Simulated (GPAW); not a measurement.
## BeTe: optical spectrum from first principles

Wanted: where BeTe starts to absorb, how strongly, and its refractive index. The cell comes from an older database entry, whose edges can differ from later determinations, mostly by under a per cent.

Calculated with GPAW 26.7.0; DFT, PBE, plane-wave PAW (GPAW data sets), scalar-relativistic, RPA, optical limit.

The database entry behind the starting cell differs from later determinations by our own check (an axis about 1.5 % short against later determinations), so it need not match the best structure at ambient conditions.

**1. The structure**

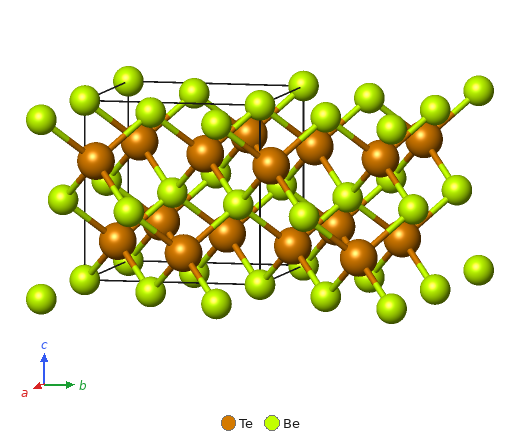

Start, viewed slightly off an axis; tellurium orange, beryllium green. 2×2×1 cells are drawn. This picture shows the conventional cell, with its axes. Bonds to atoms that aren't drawn are left out. Some periodic images of atoms are drawn too.

As a file:

```
Te Be
1.0
     0.00000    2.77000    2.77000
     2.77000    0.00000    2.77000
     2.77000    2.77000    0.00000
Te Be
1 1
Cartesian
  4.1550 4.1550 4.1550
  0.0000 0.0000 0.0000
```

**2. Ground state**

First the ground state: is it a metal or has it a gap?

This step: DFT, PBE, plane-wave PAW (GPAW data sets), scalar-relativistic, ground state (GPAW 26.7.0).

Input file gs.py:

```python
from ase import Atoms
from ase.dft.bandgap import bandgap
from gpaw import GPAW, PW, FermiDirac

atoms = Atoms(['Te', 'Be'],
              cell=[[0.000000000000, 2.770000000000, 2.770000000000],
                    [2.770000000000, 0.000000000000, 2.770000000000],
                    [2.770000000000, 2.770000000000, 0.000000000000]],
              scaled_positions=[[0.750000000000, 0.750000000000, 0.750000000000],
                                [0.000000000000, 0.000000000000, 0.000000000000]],
              pbc=[True, True, True])
atoms.calc = GPAW(mode=PW(400), xc='PBE', kpts={'size': (7, 7, 7), 'gamma': True},
                  occupations=FermiDirac(0.05), maxiter=150, txt='gs.txt')
print('energy (eV)', atoms.get_potential_energy())
print('Fermi level (eV)', atoms.calc.get_fermi_level())
print('valence electrons', atoms.calc.get_number_of_electrons())
print('gap (eV)', bandgap(atoms.calc, output=None)[0])
print('direct gap (eV)', bandgap(atoms.calc, direct=True, output=None)[0])
atoms.calc.write('gs.gpw')
```

Run with:

```
> OMP_NUM_THREADS=1 python gs.py
```

Numbers of over 12 decimals in the logs are rounded to 6 here.

Output:

```text
__  _  _
 | _ |_)|_||  |
 |__||  | ||/\| - 26.7.0

Versions:
  Python: 3.12.14
  ASE:    3.29.0
  Numpy:  2.5.5
  Scipy:  1.18.1
  Libxc:  7.0.0

Input parameters:
  mode=PW(ecut=400.0),
  kpts=MonkhorstPack(size=(7, 7, 7), gamma=True),
  maxiter=150,
  occupations=Occupations(name='fermi-dirac', width=0.05, fixmagmom=False),
  xc=XC(name='PBE')

Diagonalizing LCAO Hamiltonian
Converting LCAO to pw mode

                    Te

       Be

Atoms  # Å, Bohr magnetons
|   | symbol |        x |        y |        z |    initial magnetic moments |
| 0 |     Te | 4.155000 | 4.155000 | 4.155000 | ( 0.0000,  0.0000,  0.0000) |
| 1 |     Be | 0.000000 | 0.000000 | 0.000000 | ( 0.0000,  0.0000,  0.0000) |

Unit cell  # Å
| periodic |        x |        y |        z |  lengths |    angles |
|      yes | 0.000000 | 2.770000 | 2.770000 | 3.917372 | 60.000000 |
|      yes | 2.770000 | 0.000000 | 2.770000 | 3.917372 | 60.000000 |
|      yes | 2.770000 | 2.770000 | 0.000000 | 3.917372 | 60.000000 |

Number of symmetries: 24
Symmetry operations  # r_c * U_cc + t_c -> r_c
|    | kind |            matrix            |
|  0 |  E   |  1, 0, 0,  0, 1, 0,  0, 0, 1 |
|  1 |  σ   |  1, 0, 0,  0, 0, 1,  0, 1, 0 |
|  2 |  σ   |  1, 0,-1,  0, 1,-1,  0, 0,-1 |
|  3 |  C3  |  1, 0,-1,  0, 0,-1,  0, 1,-1 |
|  4 |  C3  |  1,-1, 0,  0,-1, 1,  0,-1, 0 |
|  5 |  σ   |  1,-1, 0,  0,-1, 0,  0,-1, 1 |
|  6 |  σ   |  0, 1, 0,  1, 0, 0,  0, 0, 1 |
|  7 |  C3  |  0, 1, 0,  0, 0, 1,  1, 0, 0 |
|  8 |  C2  |  0, 1,-1,  1, 0,-1,  0, 0,-1 |
|  9 |  S4  |  0, 1,-1,  0, 0,-1,  1, 0,-1 |
| 10 |  C3  |  0, 0, 1,  1, 0, 0,  0, 1, 0 |
| 11 |  σ   |  0, 0, 1,  0, 1, 0,  1, 0, 0 |
| 12 |  S4  |  0, 0,-1,  1, 0,-1,  0, 1,-1 |
| 13 |  C3  |  0, 0,-1,  0, 1,-1,  1, 0,-1 |
| 14 |  S4  |  0,-1, 1,  1,-1, 0,  0,-1, 0 |
| 15 |  C2  |  0,-1, 1,  0,-1, 0,  1,-1, 0 |
| 16 |  C3  |  0,-1, 0,  1,-1, 0,  0,-1, 1 |
| 17 |  S4  |  0,-1, 0,  0,-1, 1,  1,-1, 0 |
| 18 |  S4  | -1, 1, 0, -1, 0, 1, -1, 0, 0 |
| 19 |  C3  | -1, 1, 0, -1, 0, 0, -1, 0, 1 |
| 20 |  C3  | -1, 0, 1, -1, 1, 0, -1, 0, 0 |
| 21 |  S4  | -1, 0, 1, -1, 0, 0, -1, 1, 0 |
| 22 |  σ   | -1, 0, 0, -1, 1, 0, -1, 0, 1 |
| 23 |  C2  | -1, 0, 0, -1, 0, 1, -1, 1, 0 |

BZ-sampling:
  Number of BZ points: 343
  Number of IBZ points: 20

  Monkhorst-Pack size: [7, 7, 7]
  Monkhorst-Pack shift: [0, 0, 0]

K-points  # in reciprocal-cell coordinates
|     |                                coordinates |     weight |
|   0 | (  0.00000000,   0.00000000,   0.00000000) | 0.00291545 |
|   1 | (  0.14285714,   0.14285714,   0.00000000) | 0.01749271 |
|   2 | (  0.14285714,   0.14285714,   0.14285714) | 0.02332362 |
|   3 | (  0.28571429,   0.14285714,   0.14285714) | 0.03498542 |
|   4 | (  0.28571429,   0.28571429,   0.00000000) | 0.01749271 |
|   5 | (  0.28571429,   0.28571429,   0.14285714) | 0.06997085 |
|   6 | (  0.28571429,   0.28571429,   0.28571429) | 0.02332362 |
|   7 | (  0.42857143,  -0.28571429,  -0.28571429) | 0.03498542 |
|   8 | (  0.42857143,   0.28571429,  -0.42857143) | 0.13994169 |
|   9 | (  0.42857143,   0.28571429,  -0.28571429) | 0.06997085 |
| ... |                                            |            |
|  19 | (  0.42857143,   0.42857143,   0.42857143) | 0.02332362 |

Plane wave coefficients: 785
Cutoff: 400.0 eV

Spin-components: 1 (collinear spins)
Bands:           8
Projectors:      8
Spin-degeneracy: 2
Datatype:        complex128

Parallelization:
  kpt:    1
  domain: 1
  band:   1

Density:
  Valence electrons: 8.0
  Components: 1
  Grid points: [20 20 20]
  Charge: 0.0  # |e|

Potential:
  Grid points: [20 20 20]

species:
  Te:
    name:    Tellurium
    id:
    Z:       52.0
    valence: 6
    core:    46
    charge:  0.0  # [|e|]
    compensation charges:
      type: gauss
      rc: 0.36  # [Å]
      lmax: 2
    cutoffs:
      filter: 2.09  # [Å]
      core: 3.17  # [Å]
    projectors
    | kind |    occ | energy [eV] | rcut [Å] |
    |   5s |  2.000 |     -15.089 |    1.180 |
    |   5p |  4.000 |      -5.955 |    1.196 |
    |    s |        |      12.123 |    1.180 |
    |    p |        |      21.256 |    1.196 |
    |    d |        |       0.000 |    1.238 |

    Using partial waves for Te as LCAO basis

  Be:
    name:    Beryllium
    id:
    Z:       4.0
    valence: 2
    core:    2
    charge:  0.0  # [|e|]
    compensation charges:
      type: gauss
      rc: 0.25  # [Å]
      lmax: 2
    cutoffs:
      filter: 1.42  # [Å]
      core: 1.77  # [Å]
    projectors
    | kind |    occ | energy [eV] | rcut [Å] |
    |   2s |  2.000 |      -5.610 |    0.794 |
    |   2p |  0.000 |      -2.018 |    0.794 |
    |    s |        |      21.602 |    0.794 |

    Using partial waves for Be as LCAO basis

Reference energy: -185188.868407  # eV

eigensolver:
  PPCG
  Converge bands: occupied
  niter=2

density mixing:
  MSR1-Mixer
  Pratt-step length: 0.05
  Maximum mixing coefficient: 0.75
  Old densities: 10
  SVD Regularization: 0.005
  Good broyden scale: 1.0
  Trust region scale: 1.0
  Backstep threshold: 4.0
  History deletion threshold: 6.0
  Fourier metric: weight=20.0, sigma=0.015

occupation numbers:
  Fermi-Dirac:
    width: 0.0500  # eV

poisson solver:
  ecut: 3200.0  # eV

xc functional:
  name: PBE with 2 nearest neighbor stencil

convergence criteria:
- Maximum [total energy] change in last 3 cyles: 0.0005 eV / valence electron
- Maximum integral of absolute [dens]ity change: 0.0001 electrons / valence electron
- Maximum integral of absolute [eigenst]ate change: 4e-08 eV^2 / valence electron
maximum number of iterations: 150

SCF iterations
|iter     |      energy | eigst |  dens |
|iter:   1||   -7.735377 | -0.22 |       |
|iter:   2||   -7.715101 | -2.26 | -0.91 |
|iter:   3||   -7.588241 | -2.02 | -0.94 |
|iter:   4||   -7.589604 | -3.08 | -1.53 |
|iter:   5||   -7.590307c| -4.26 | -2.02 |
|iter:   6||   -7.590344c| -5.40 | -2.67 |
|iter:   7||   -7.590345c| -6.68 | -3.65 |
|iter:   8||   -7.590346c| -7.60c| -4.08c|

Converged in 8 steps
SCF loop duration: 1.703 s (0.213 s/step)
Energy contributions relative to reference atoms: (reference = -185188.868407)

Energy contributions:
  Kinetic:          18.605012
  Coulomb:         -16.611276
  Zero:              0.120800
  External:          0.000000
  Xc:               -9.704881
  Entropy:          -0.000000
  Spinorbit:         0.000000
  ----------------------------
  Free energy:      -7.590346
  Extrapolated:     -7.590346

dipole moment: (-0.408313, -0.408313, -0.408313)  # |e|*Ang

Fermi level: 6.489
Eigenvalues  # (at kpt = [0.000, 0.000, 0.000])
| band index |      eig [eV] | occ [0-2] |
|          0 |        -7.056 |     2.000 |
|          1 |         5.564 |     2.000 |
|          2 |         5.564 |     2.000 |
|          3 |         5.564 |     2.000 |
|          4 |         9.148 |     0.000 |
|          5 |         9.148 |     0.000 |
|          6 |         9.148 |     0.000 |
|          7 |         9.765 |     0.000 |

Gap: 1.919 eV
Transition (v -> c):
  (s=0, k=0, n=3, [0.00, 0.00, 0.00]) -> (s=0, k=16, n=4, [0.43, 0.43, 0.00])
Direct/indirect transitions are different
Direct gap: 3.584 eV
Transition at: (s=0, k=0, n=3, [0.00, 0.00, 0.00])

--- standard output ---
energy (eV) -7.590346
Fermi level (eV) 6.489019
valence electrons 8.0
gap (eV) 1.918921
direct gap (eV) 3.583906
```

The job ended after 2.9 s (1 thread of Arm Neoverse V2, shared host; peak memory 0.12 GiB).

Numbers from this step:

- energy: -7.590 eV
- Fermi energy: 6.489 eV
- gap on the k-mesh: 1.919 eV
- direct gap on the mesh: 3.584 eV
- electrons: 8

There is a gap, 1.92 eV on this mesh (points off the mesh can give less), so no carriers' term is needed.

**3. Bands for the response**

At the fixed density, many empty bands are solved on the mesh of the response, since the spectrum sums over them.

This step: DFT, PBE, plane-wave PAW (GPAW data sets), scalar-relativistic, bands at fixed density (GPAW 26.7.0).

Input file nscf.py:

```python
from ase.dft.bandgap import bandgap
from gpaw import GPAW, FermiDirac

calc = GPAW('gs.gpw').fixed_density(kpts={'size': (16, 16, 16), 'gamma': True}, nbands=33, convergence={'bands': 27},
                                    occupations=FermiDirac(0.001), txt='nscf.txt')
print('gap (eV)', bandgap(calc, output=None)[0])
print('direct gap (eV)', bandgap(calc, direct=True, output=None)[0])
print('top band over the Fermi level (eV)', min(calc.get_eigenvalues(kpt=k)[26] for k in range(len(calc.get_ibz_k_points()))) - calc.get_fermi_level())
calc.write('full.gpw', mode='all')
```

Run with:

```
> OMP_NUM_THREADS=1 python nscf.py
```

Output:

```text
Diagonalizing LCAO Hamiltonian
Converting LCAO to pw mode
convergence criteria:
- Maximum integral of absolute [eigenst]ate change: 4e-08 eV^2 / valence electron
maximum number of iterations: 150

SCF iterations
|iter     |      energy | eigst |  dens |
|iter:   1||             | +3.48 |       |
|iter:   2||             | +1.96 |       |
|iter:   3||             | +0.02 |       |
|iter:   4||             | -1.27 |       |
|iter:   5||             | -2.61 |       |
|iter:   6||             | -3.67 |       |
|iter:   7||             | -4.93 |       |
|iter:   8||             | -5.99 |       |
|iter:   9||             | -6.94 |       |
|iter:  10||             | -7.49c|       |
SCF steps: 10
  __  _  _
 | _ |_)|_||  |
 |__||  | ||/\| - 26.7.0

Versions:
  Python: 3.12.14
  ASE:    3.29.0
  Numpy:  2.5.5
  Scipy:  1.18.1
  Libxc:  7.0.0

Input parameters:
  mode=PW(ecut=400.0),
  convergence={'bands': 27},
  gpts=array([20, 20, 20]),
  kpts=MonkhorstPack(size=(16, 16, 16), gamma=True),
  maxiter=150,
  nbands=33,
  occupations=Occupations(name='fermi-dirac', width=0.001, fixmagmom=False),
  parallel={},
  xc=XC(name='PBE')

--- standard output ---
gap (eV) 1.856752
direct gap (eV) 3.583906
top band over the Fermi level (eV) 27.462277
```

Run time: 56 s. Hardware: 1 thread; peak memory 0.21 GiB.

This step gave:

- gap on the k-mesh: 1.857 eV

**4. Dielectric function, RPA**

Transitions between filled and empty bands, summed over the zone, give the optical response, so mesh, band count and broadening shape it.

The induced potential is part of this response.

This step: DFT, PBE, plane-wave PAW (GPAW data sets), scalar-relativistic, RPA, optical limit (GPAW 26.7.0).

Input file df.py:

```python
from gpaw.response.df import DielectricFunction

df = DielectricFunction('full.gpw', frequencies={'type': 'nonlinear', 'domega0': 0.03, 'omega2': 8},
                        ecut=50,
                        eta=0.1,
                        nbands=27,
                        txt='df.txt')
for direction in ['x']:
    df.get_dielectric_function(xc='RPA', direction=direction, filename=f'df_{direction}.csv')
```

Run with:

```
> OMP_NUM_THREADS=1 python df.py
```

Output:

```text
Using integrator: PointIntegrator
NonLinearFrequencyDescriptor(from 0.000 to 48.339 eV, 461 points)
Nonperiodic BCs:  [False False False]
Using integrator: PointIntegrator
NonLinearFrequencyDescriptor(from 0.000 to 48.339 eV, 461 points)
Nonperiodic BCs:  [False False False]

Calculating chi0 body with:
    Ground state adapter containing:
    Number of spins: 1
    Number of kpoints: 4096
    Number of irreducible kpoints: 145
    Number of completely occupied states: 4
    Number of partially occupied states: 4

    Linear response parametrization:
    q_c: [0.0, 0.0, 0.0]
    Number of frequency points: 461
    Planewave cutoff: 50.0
    Number of bands: 27
    Number of planewaves: 27
    Broadening (eta): 0.1

Integrating chi0 body.

Symmetries of q_c:
    Direct symmetries (Uq -> q): 24
    Indirect symmetries (TUq -> q): 24
In total 48 allowed symmetries.

145 groups of equivalent kpoints. 96.4599609375% reduction.

Integral kind: spectral function

Calculating chi0 optical extensions with:
    Ground state adapter containing:
    Number of spins: 1
    Number of kpoints: 4096
    Number of irreducible kpoints: 145
    Number of completely occupied states: 4
    Number of partially occupied states: 4

    Linear response parametrization:
    Number of frequency points: 461
    Planewave cutoff: 50.0
    Number of bands: 27
    Number of planewaves: 27
    Broadening (eta): 0.1
Integrating chi0 head and wings.

Symmetries of q_c:
    Direct symmetries (Uq -> q): 24
    Indirect symmetries (TUq -> q): 24
In total 48 allowed symmetries.

145 groups of equivalent kpoints. 96.4599609375% reduction.

Integral kind: spectral function wings
```

Run time: 6.2 s. Hardware: 1 thread; peak memory 0.19 GiB.

Numbers from this step:

- electronic dielectric constant ε∞, mean over x, y and z (by symmetry where fewer were run): 7.024
- main peak of Im epsilon, first axis: 5.483 eV

The Im ε, E ∥ x has structure finer than the step of the table below, so its rows give means over 1 eV, whole bins alone (the curve runs from 0 to 15.0 eV). Peaks (eV: height): 5.1: 22.8, 5.5: 23.2.

Values under the direct gap are tails of Lorentzian lines. Table of Im ε, E ∥ x by photon energy; means over each step:

| photon energy (eV) | Im ε, E ∥ x |
| --- | --- |
| 1 | 0.0449 |
| 2 | 0.120 |
| 3 | 0.406 |
| 4 | 5.37 |
| 5 | 17.5 |
| 6 | 12.0 |
| 7 | 6.72 |
| 8 | 3.74 |
| 9 | 2.44 |
| 10 | 1.89 |
| 11 | 1.31 |
| 12 | 1.02 |
| 13 | 0.788 |
| 14 | 0.651 |

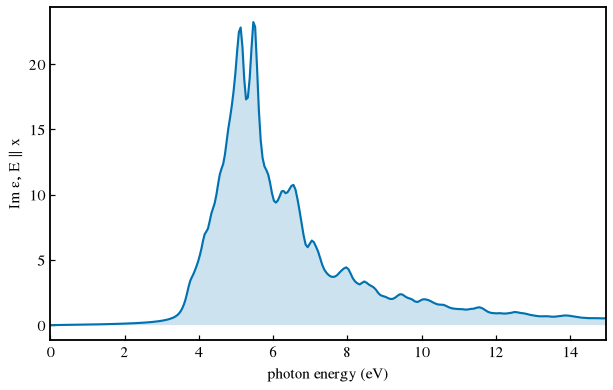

Im ε, E ∥ x against photon energy.

Re ε, E ∥ x against photon energy:

```csv
photon energy (eV),"Re ε, E ∥ x"
0,7.02
1,7.23
2,7.99
3,9.96
4,14.9
5,12.1
6,-3.48
7,-4.06
8,-3.00
9,-2.34
10,-1.49
11,-1.23
12,-0.930
13,-0.717
14,-0.451
```

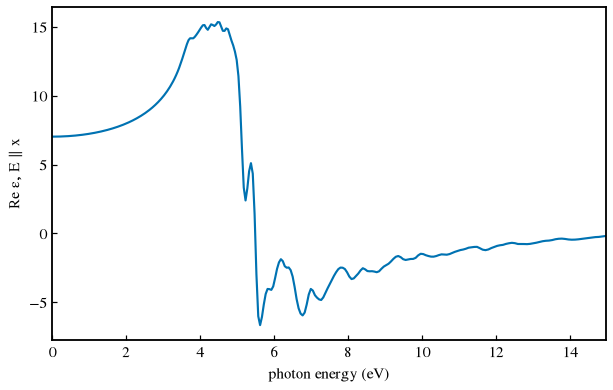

Re ε, E ∥ x against photon energy.

The reflectivity at normal incidence, E ∥ x has structure finer than the step of the table below, so its rows give means over 0.5 eV, whole bins alone (the curve runs from 0 to 15.0 eV). Peaks (eV: height): 5.56: 60.0, 6.82: 59.4, 7.32: 58.9, 8.15: 53.4, 8.83: 54.8, 10.74: 49.4, 11.79: 48.9.

Table of reflectivity at normal incidence, E ∥ x by photon energy; means over each step:

| photon energy (eV) | reflectivity at normal incidence, E ∥ x (%) |
| --- | --- |
| 0.5 | 20.6 |
| 1.0 | 21.0 |
| 1.5 | 21.7 |
| 2.0 | 22.8 |
| 2.5 | 24.5 |
| 3.0 | 27.0 |
| 3.5 | 31.6 |
| 4.0 | 36.2 |
| 4.5 | 40.7 |
| 5.0 | 48.4 |
| 5.5 | 54.6 |
| 6.0 | 50.4 |
| 6.5 | 51.9 |
| 7.0 | 56.1 |
| 7.5 | 54.4 |
| 8.0 | 49.4 |
| 8.5 | 50.6 |
| 9.0 | 51.9 |
| 9.5 | 45.7 |
| 10.0 | 45.2 |
| 10.5 | 47.8 |
| 11.0 | 46.3 |
| 11.5 | 42.2 |
| 12.0 | 45.6 |
| 12.5 | 39.2 |
| 13.0 | 42.8 |
| 13.5 | 37.3 |
| 14.0 | 35.0 |
| 14.5 | 35.0 |

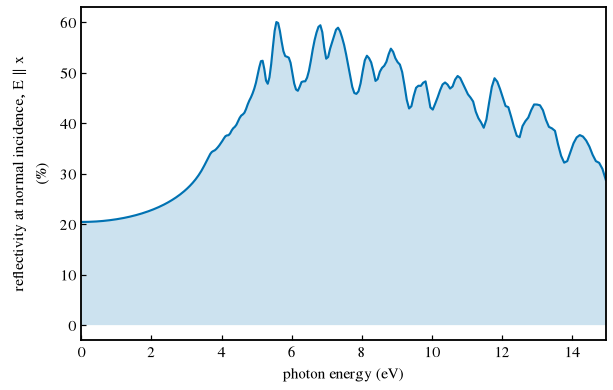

Reflectivity at normal incidence, E ∥ x against photon energy.

Refractive index n and extinction k against photon energy:

```csv
photon energy (eV),n,k
0,2.65,0
1,2.69,0.00815
2,2.83,0.0205
3,3.16,0.0533
4,3.91,0.652
5,4.21,2.37
6,1.85,2.63
7,1.31,2.40
8,1.07,2.04
9,0.658,1.67
10,0.689,1.40
11,0.505,1.22
12,0.430,1.06
13,0.399,0.936
14,0.441,0.803
```

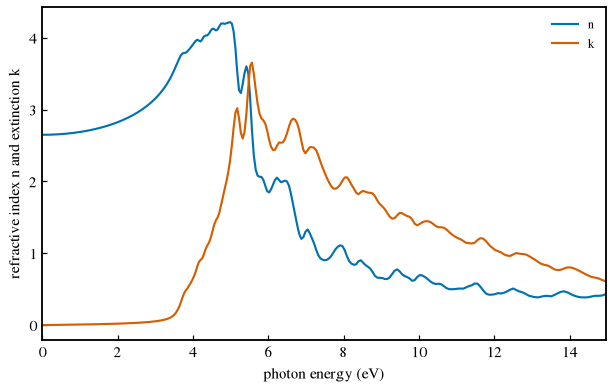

Refractive index n and extinction k against photon energy.

Values under the direct gap are tails of Lorentzian lines. The loss function −Im 1/ε at q → 0, E ∥ x by energy loss; read off at these points:

```csv
energy loss (eV),"loss function −Im 1/ε at q → 0, E ∥ x"
0,0
2,0.00181
4,0.0207
6,0.0910
8,0.156
10,0.324
12,0.538
14,1.00
```

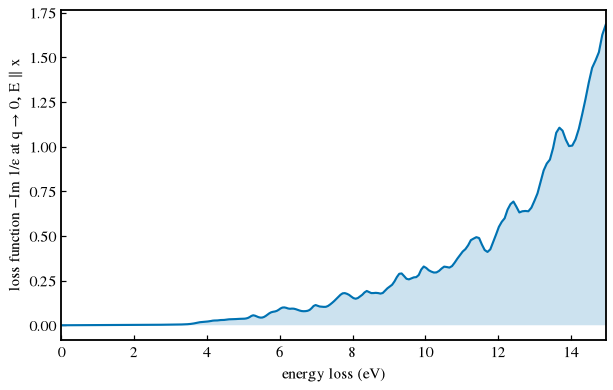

Loss function −Im 1/ε at q → 0, E ∥ x, plotted against energy loss.

From ε follow the optical constants at some laser and lamp lines:

| wavelength (nm) | n | k | R (%) | 1/α |
| --- | --- | --- | --- | --- |
| 1550 | 2.68 | 0.006 | 20.8 | 19 µm |
| 1064 | 2.70 | 0.010 | 21.2 | 8.7 µm |
| 532 | 2.90 | 0.027 | 23.8 | 1.6 µm |
| 405 | 3.19 | 0.058 | 27.3 | 558 nm |
| 365 | 3.44 | 0.105 | 30.2 | 276 nm |
| 308 | 3.93 | 0.682 | 36.5 | 36 nm |
| 248 | 4.21 | 2.364 | 48.6 | 8.3 nm |

Below the direct gap, k and the depth come from the tails of the Lorentzian lines, not from transitions.

Rows near the edge hang on the gap, which this functional as a rule makes too small, and phonon-assisted absorption is left out.

**5. Summary of results**

| Quantity | Value |
| --- | --- |
| electronic dielectric constant ε∞, mean over x, y and z (by symmetry where fewer were run) (RPA) | 7.02 |
| main peak of Im epsilon, first axis | 5.48 eV |

What this shows: At this level (PBE, RPA) BeTe has ε∞ = 7.02 and n = 2.68 at 1550 nm, and Im ε peaks at 5.5 eV. On the mesh the gap is 1.86 eV and the least direct gap 3.58 eV, so on this mesh the band edges lie at different points. Local fields change the static value along x from 7.91 to 7.02 (-11 %). Distinct maxima of Im ε, read by a parabola through the highest points, lie at 5.11 eV (23), 5.48 eV (23) and 6.53 eV (11). Excitons and phonon-assisted transitions are missing; PBE gaps are as a rule too small, which pulls the onset down and ε∞ up. Spin-orbit coupling is left out although heavy atoms are present. The sum runs over mesh points, so small or evenly spaced maxima can still be ripples of the mesh.

[Machine, clock and banner lines and Python warnings are left out of the logs.]

[Logs are printed without paths, hosts, clocks, repeated set-up lines and the standing remarks that a program may print on its own settings, such as how far it seeks lower states.]

[Hosts, paths, dates, database ids (printed as entryN), source tags and the programs' standing remarks are cut or masked in the printed files.]
